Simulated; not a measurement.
# C₆H₈N₂: one molecule under many settings

How do the results and run time of C₆H₈N₂ respond when the settings are drawn wide?

Method: the settings change from run to run; program: unnamed code, Gaussian basis.

1 further run of the same task is left out (it didn't finish). Runs told in other sessions of the task aren't counted.

### Step 1. The molecule

The structure was relaxed beforehand with PBE0-D4 in a triple-zeta def2 set.

16 atoms, charge 0, spin multiplicity 1.

Atoms are counted from 1 here; the program's logs count them from 0.

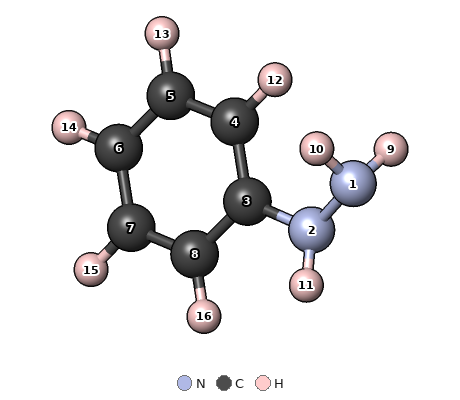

The geometry (nitrogen light blue, carbon dark grey, hydrogen pink); atoms are numbered from 1 in the order of the file.

### Step 2. B3LYP5/def2-SVPD

This run has relativity set to none, high accuracy.

Input file in.yaml:

```yaml
crystal:
  periodic: [false, false, false]
  atoms:
    - {symbol: N, position_ang: [2.465600, -0.842689, 1.116665]}
    - {symbol: N, position_ang: [1.091389, -0.993963, 1.263155]}
    - {symbol: C, position_ang: [0.196631, -0.339450, 0.432973]}
    - {symbol: C, position_ang: [0.570715, 0.153787, -0.817069]}
    - {symbol: C, position_ang: [-0.368479, 0.766695, -1.634010]}
    - {symbol: C, position_ang: [-1.685824, 0.902231, -1.230707]}
    - {symbol: C, position_ang: [-2.059133, 0.411445, 0.015354]}
    - {symbol: C, position_ang: [-1.135217, -0.199964, 0.838835]}
    - {symbol: H, position_ang: [2.798129, -1.447025, 0.375663]}
    - {symbol: H, position_ang: [2.705691, 0.117018, 0.879991]}
    - {symbol: H, position_ang: [0.820649, -1.033859, 2.232001]}
    - {symbol: H, position_ang: [1.593329, 0.050605, -1.158269]}
    - {symbol: H, position_ang: [-0.057597, 1.141981, -2.602808]}
    - {symbol: H, position_ang: [-2.412963, 1.382861, -1.873425]}
    - {symbol: H, position_ang: [-3.085233, 0.510288, 0.351861]}
    - {symbol: H, position_ang: [-1.437686, -0.579980, 1.809790]}
basis:
  gaussian: {orbitals: def2-SVPD}
hamiltonian: {xc: {name: B3LYP5}, pseudopotentials: {relativity: none}}
accuracy: high
```

On the command line:

```console
$ dft run in.yaml --threads 4 --pin off --events-out ev --progress --plain --max-ram 11315MiB
```

Standard output:

```text
Functional definition: B3LYP5
  name "B3LYP5"
  cite "Stephens, Devlin, Chabalowski & Frisch, J. Phys. Chem. 98, 11623 (1994) doi:10.1021/j100096a001"
  cite "Becke, Phys. Rev. A 38, 3098 (1988) doi:10.1103/PhysRevA.38.3098"
  cite "Lee, Yang & Parr, Phys. Rev. B 37, 785 (1988) doi:10.1103/PhysRevB.37.785"
  cite "Vosko, Wilk & Nusair, Can. J. Phys. 58, 1200 (1980) doi:10.1139/p80-159"
  parameter a0 = 0.2
  parameter ax = 0.72
  parameter ac = 0.81
  exchange = (1 - a0 - ax)*slater_x + ax*b88_x + a0*exact_x
  correlation = (1 - ac)*vwn5_c + ac*lyp_c
4619 factors; integrals over basis functions are off by at most 3.3e-9 eV
mean field evaluation 1: about -9308.3404 eV, gradient 6.6e1 eV
mean field evaluation 2: about -9302.7011 eV, gradient 8.2e1 eV
mean field evaluation 4: about -9319.2279 eV, gradient 4.1e0 eV
mean field evaluation 8: about -9319.5328 eV, gradient 8.0e-1 eV
mean field evaluation 16: about -9319.5343 eV, gradient 1.4e-4 eV
mean field -9319.53426805 eV, -342.4865673436 hartree, gradient 6.7e-8 eV, S^2 0.000000; 0 other end points of the search recorded, 0 dependent functions left out
reference -9319.53432004 eV, -342.4865692543 hartree; 29, 29 occupied and 195, 195 virtual orbitals, 4619 factors
Total energy: -9319.53432004 eV, -342.4865692543 hartree
```

It took 19 s on 4 threads of Arm Neoverse V1, shared host; peak memory 1.8 GiB.

### Step 3. SVWN5/cc-pVTZ

Options: charge +1, multiplicity 2.

Edit in.yaml of step 2 so:

```diff
@@ -20,4 +20,5 @@
 basis:
-  gaussian: {orbitals: def2-SVPD}
-hamiltonian: {xc: {name: B3LYP5}, pseudopotentials: {relativity: none}}
-accuracy: high
+  gaussian: {orbitals: cc-pVTZ}
+total_charge: 1
+magnetization: {spin_polarized: true, initial_magnetization: 1}
+hamiltonian: {xc: {name: SVWN5}}
```

The command is unchanged.

Standard output:

```text
Functional definition: SVWN5
  name "SVWN5"
  cite "Dirac, Proc. Camb. Phil. Soc. 26, 376 (1930) doi:10.1017/S0305004100016108"
  cite "Slater, Phys. Rev. 81, 385 (1951) doi:10.1103/PhysRev.81.385"
  cite "Vosko, Wilk & Nusair, Can. J. Phys. 58, 1200 (1980) doi:10.1139/p80-159"
  exchange = slater_x
  correlation = vwn5_c
1814 factors; their error is unknown
mean field evaluation 1: about -9221.8244 eV, gradient 7.1e1 eV
mean field evaluation 2: about -9194.1108 eV, gradient 1.0e2 eV
mean field evaluation 4: about -9242.3991 eV, gradient 2.2e1 eV
mean field evaluation 8: about -9244.9576 eV, gradient 3.4e-1 eV
mean field evaluation 16: about -9244.9194 eV, gradient 1.5e-3 eV
mean field evaluation 32: about -9243.9879 eV, gradient 2.5e0 eV
mean field -9244.91935902 eV, -339.7445200125 hartree, gradient 7.6e-6 eV, S^2 0.752764; 2 other end points of the search recorded, 0 dependent functions left out
reference -9244.91939957 eV, -339.7445215027 hartree; 29, 28 occupied and 323, 324 virtual orbitals, 1814 factors
Total energy: -9244.91939957 eV, -339.7445215027 hartree
```

It took 6.5 s on 4 threads of Arm Neoverse V1, shared host; peak memory 0.76 GiB.

⟨S²⟩ 0.753.

### Step 4. HSE06/aug-cc-pVDZ

This run has charge +1, multiplicity 2, a point charge of 1.00 e beside it, D3(BJ) dispersion.

Edit in.yaml of step 3 so:

```diff
@@ -20,5 +20,6 @@
 basis:
-  gaussian: {orbitals: cc-pVTZ}
+  gaussian: {orbitals: aug-cc-pVDZ, point_charges: [{charge: 1.00, position_ang: [6.334, -0.219, -0.016]}]}
 total_charge: 1
 magnetization: {spin_polarized: true, initial_magnetization: 1}
-hamiltonian: {xc: {name: SVWN5}}
+hamiltonian: {xc: {name: HSE06}, dispersion: d3bj}
+output: {forces: true}
```

The command is unchanged.

Standard output:

```text
Functional definition: HSE06
  name "HSE06"
  cite "Heyd, Scuseria & Ernzerhof, J. Chem. Phys. 118, 8207 (2003) doi:10.1063/1.1564060"
  cite "Krukau, Vydrov, Izmaylov & Scuseria, J. Chem. Phys. 125, 224106 (2006) doi:10.1063/1.2404663"
  cite "Heyd & Scuseria, J. Chem. Phys. 120, 7274 (2004) doi:10.1063/1.1668634"
  cite "Ernzerhof & Perdew, J. Chem. Phys. 109, 3313 (1998) doi:10.1063/1.476928"
  cite "Perdew, Burke & Ernzerhof, Phys. Rev. Lett. 77, 3865 (1996) doi:10.1103/PhysRevLett.77.3865"
  parent pbe
  parameter a = 0.25
  parameter omega = 0.11/bohr
  # The whole range is PBE's own exchange, as in plane waves. The composition of these papers is wPBEh.
  exchange = pbe_x - a*pbe_x_sr(omega) + a*exact_x_sr(omega)
  correlation = pbe_c
2563 factors; integrals over basis functions are off by at most 6.9e-4 eV
299 factors; integrals over basis functions are off by at most 3.1e-7 eV
mean field evaluation 1: about -9293.5527 eV, gradient 5.9e1 eV
mean field evaluation 2: about -9284.8833 eV, gradient 7.2e1 eV
mean field evaluation 4: about -9310.9046 eV, gradient 7.4e0 eV
mean field evaluation 8: about -9311.1304 eV, gradient 2.6e-1 eV
mean field evaluation 16: about -9311.1314 eV, gradient 1.5e-3 eV
mean field -9311.13135800 eV, -342.1777660951 hartree, gradient 5.4e-5 eV, S^2 0.770509; 2 other end points of the search recorded, 0 dependent functions left out
the calculation of the forces begins
reference -9311.13144862 eV, -342.1777694253 hartree; 29, 28 occupied and 227, 228 virtual orbitals, 2563 factors
Total energy: -9311.40906563 eV, -342.1879716621 hartree
Atom 0 at     2.465600    -0.842689     1.116665 Å, force     0.290831    -0.245217     0.063424 eV/Å
Atom 1 at     1.091389    -0.993963     1.263155 Å, force    -0.611398     1.883559    -1.095586 eV/Å
Atom 2 at     0.196631    -0.339450     0.432973 Å, force     1.158118    -1.005672     0.882716 eV/Å
Atom 3 at     0.570715     0.153787    -0.817069 Å, force     0.111699     0.532813    -1.353068 eV/Å
Atom 4 at    -0.368479     0.766695    -1.634010 Å, force     1.714215    -0.305119    -0.171020 eV/Å
Atom 5 at    -1.685824     0.902231    -1.230707 Å, force    -0.591322     0.121061     0.054224 eV/Å
Atom 6 at    -2.059133     0.411445     0.015354 Å, force    -0.248174    -0.358430     0.974363 eV/Å
Atom 7 at    -1.135217    -0.199964     0.838835 Å, force    -1.333475     0.035372     0.461498 eV/Å
Atom 8 at     2.798129    -1.447025     0.375663 Å, force    -0.072381    -0.366330    -0.110487 eV/Å
Atom 9 at     2.705691     0.117018     0.879991 Å, force    -0.276173     0.180941    -0.001797 eV/Å
Atom 10 at     0.820649    -1.033859     2.232001 Å, force    -0.236245    -0.574241     0.524627 eV/Å
Atom 11 at     1.593329     0.050605    -1.158269 Å, force     0.143093    -0.009462    -0.164308 eV/Å
Atom 12 at    -0.057597     1.141981    -2.602808 Å, force     0.062435     0.067016    -0.184672 eV/Å
Atom 13 at    -2.412963     1.382861    -1.873425 Å, force    -0.189984     0.108140    -0.168400 eV/Å
Atom 14 at    -3.085233     0.510288     0.351861 Å, force    -0.185248     0.010360     0.081849 eV/Å
Atom 15 at    -1.437686    -0.579980     1.809790 Å, force    -0.132008    -0.075709     0.185894 eV/Å
Dipole moment:    -0.377187     0.131545    -0.052830 e Å
```

Run time: 25 s. Hardware: 4 threads of Arm Neoverse V1, shared host; peak memory 1.5 GiB.

Largest force 2.263 eV/Å, ⟨S²⟩ 0.771.

### Step 5. SVWN5/6-31++G**

This run has coordinates scaled by 1.12.

Input file in.yaml:

```yaml
crystal:
  periodic: [false, false, false]
  atoms:
    - {symbol: N, position_ang: [2.761472, -0.943811, 1.250664]}
    - {symbol: N, position_ang: [1.222356, -1.113239, 1.414734]}
    - {symbol: C, position_ang: [0.220226, -0.380184, 0.484930]}
    - {symbol: C, position_ang: [0.639201, 0.172241, -0.915118]}
    - {symbol: C, position_ang: [-0.412696, 0.858699, -1.830091]}
    - {symbol: C, position_ang: [-1.888123, 1.010498, -1.378392]}
    - {symbol: C, position_ang: [-2.306229, 0.460819, 0.017196]}
    - {symbol: C, position_ang: [-1.271443, -0.223960, 0.939495]}
    - {symbol: H, position_ang: [3.133904, -1.620668, 0.420743]}
    - {symbol: H, position_ang: [3.030374, 0.131060, 0.985590]}
    - {symbol: H, position_ang: [0.919127, -1.157923, 2.499841]}
    - {symbol: H, position_ang: [1.784528, 0.056678, -1.297262]}
    - {symbol: H, position_ang: [-0.064509, 1.279019, -2.915144]}
    - {symbol: H, position_ang: [-2.702519, 1.548804, -2.098236]}
    - {symbol: H, position_ang: [-3.455461, 0.571522, 0.394085]}
    - {symbol: H, position_ang: [-1.610208, -0.649578, 2.026965]}
basis:
  gaussian: {orbitals: "6-31++G**"}
hamiltonian: {xc: {name: SVWN5}}
output: {forces: true}
```

Launched as before.

Standard output (excerpt; [...] marks lines left out):

```text
Functional definition: SVWN5
  name "SVWN5"
  cite "Dirac, Proc. Camb. Phil. Soc. 26, 376 (1930) doi:10.1017/S0305004100016108"
  cite "Slater, Phys. Rev. 81, 385 (1951) doi:10.1103/PhysRev.81.385"
  cite "Vosko, Wilk & Nusair, Can. J. Phys. 58, 1200 (1980) doi:10.1139/p80-159"
[...]
2036 factors; their error is unknown
[...]
mean field -9244.46437846 eV, -339.7277997854 hartree, gradient 2.3e-5 eV, S^2 0.000000; 0 other end points of the search recorded, 0 dependent functions left out
[...]
reference -9244.46447740 eV, -339.7278034213 hartree; 29, 29 occupied and 171, 171 virtual orbitals, 2036 factors
Total energy: -9244.46447740 eV, -339.7278034213 hartree
Atom 0 at     2.761472    -0.943811     1.250664 Å, force    -1.734072     0.765282    -1.706813 eV/Å
Atom 1 at     1.222356    -1.113239     1.414734 Å, force    -0.121847     1.715460    -0.791017 eV/Å
[...]
Atom 6 at    -2.306229     0.460819     0.017196 Å, force     2.212715    -0.263489    -0.649667 eV/Å
Atom 7 at    -1.271443    -0.223960     0.939495 Å, force     0.541775     0.728687    -1.830383 eV/Å
Atom 8 at     3.133904    -1.620668     0.420743 Å, force    -1.496801     1.914836     2.083132 eV/Å
Atom 9 at     3.030374     0.131060     0.985590 Å, force    -1.030472    -2.846856     0.504166 eV/Å
Atom 10 at     0.919127    -1.157923     2.499841 Å, force     1.085865     0.453618    -3.104579 eV/Å
Atom 11 at     1.784528     0.056678    -1.297262 Å, force    -2.703932     0.255055     0.959882 eV/Å
Atom 12 at    -0.064509     1.279019    -2.915144 Å, force    -0.817803    -1.018701     2.616247 eV/Å
Atom 13 at    -2.702519     1.548804    -2.098236 Å, force     1.969259    -1.297582     1.743949 eV/Å
Atom 14 at    -3.455461     0.571522     0.394085 Å, force     2.772351    -0.276545    -0.889358 eV/Å
Atom 15 at    -1.610208    -0.649578     2.026965 Å, force     0.810213     1.022127    -2.595573 eV/Å
Dipole moment:     0.096565     0.117592    -0.027522 e Å
```

Run time: 2.6 s. Hardware: 4 threads of Arm Neoverse V1, shared host; peak memory 0.29 GiB.

Largest force 3.320 eV/Å, dipole 0.74 D.

[end of part 1 of 2]
